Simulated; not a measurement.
# How the atoms of Sn₂Ir vibrate

Sn₂Ir (space group Fm3̄m, No. 225); a = 6.346 Å. The arrows show how the atoms move in two of the vibrations at the zone centre; half a period later all arrows turn round. Modes computed with PBEsol by linear response, at the computed lattice constants.

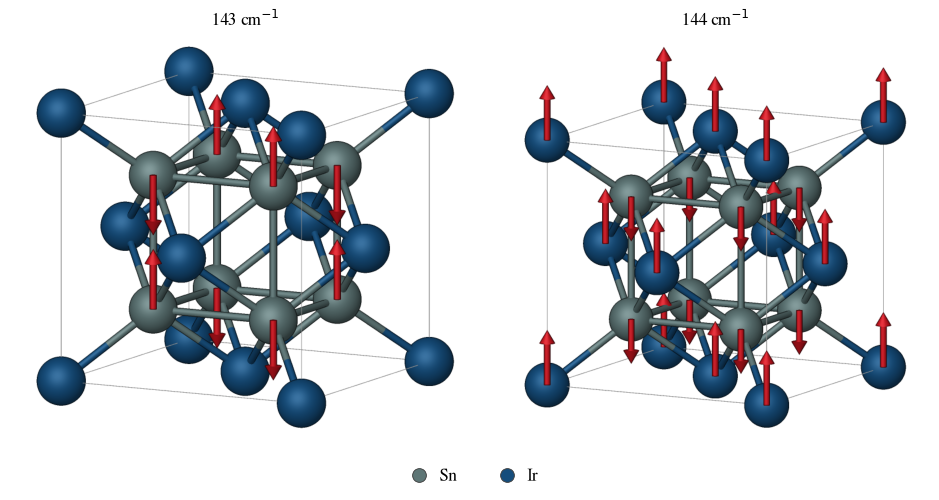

- The mode at 143 cm⁻¹ is threefold, so the motion can also point elsewhere; in it the Ir atom stays at rest and the Sn atoms move.
- The mode at 144 cm⁻¹ is threefold, so the motion can also point elsewhere; in it Ir has 55 % of the kinetic energy.

Measured cost: 14 s on 4 threads of Intel Xeon Platinum 8581C at 2.10GHz (Emerald Rapids), shared host (DFPT phonons, PBEsol, Sn2Ir, 3 atoms, k-mesh 12×12×12, cutoff 420 eV).
